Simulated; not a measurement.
# Neighbours in LiZn, shell by shell

LiZn in the cubic space group Fd3̄m, a = 6.056 Å. Cell and atoms were relaxed with PBEsol.

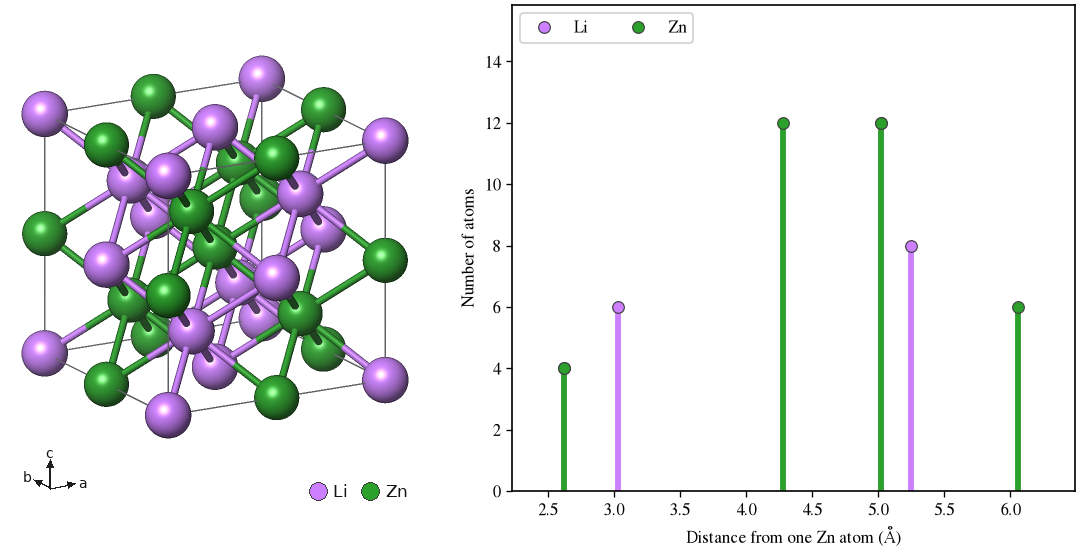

Counting outward from one Zn, the atoms come in shells: 4 Li at 2.62 Å, 4 Zn at 2.62 Å, 6 Li at 3.03 Å and 12 Zn at 4.28 Å. These are the distances at which a pair distribution function of the crystal peaks. The nearest other Zn atoms lie 2.62 Å away, 1.00 times as far as the first shell.

| distance (Å) | element | atoms |
| --- | --- | --- |
| 2.622 | Li | 4 |
| 2.622 | Zn | 4 |
| 3.028 | Li | 6 |
| 4.282 | Zn | 12 |
| 5.021 | Li | 12 |
| 5.021 | Zn | 12 |
| 5.245 | Li | 8 |
| 6.056 | Zn | 6 |

The structure is taken as given: this run doesn't tell whether it is the form that the compound takes at room conditions.

Cost of the run (cell relaxation, PBEsol, LiZn, 4 atoms, k-mesh 11×11×11, cutoff 420 eV): 9.7 s of wall time on 1 thread of Arm Neoverse V2, shared host.
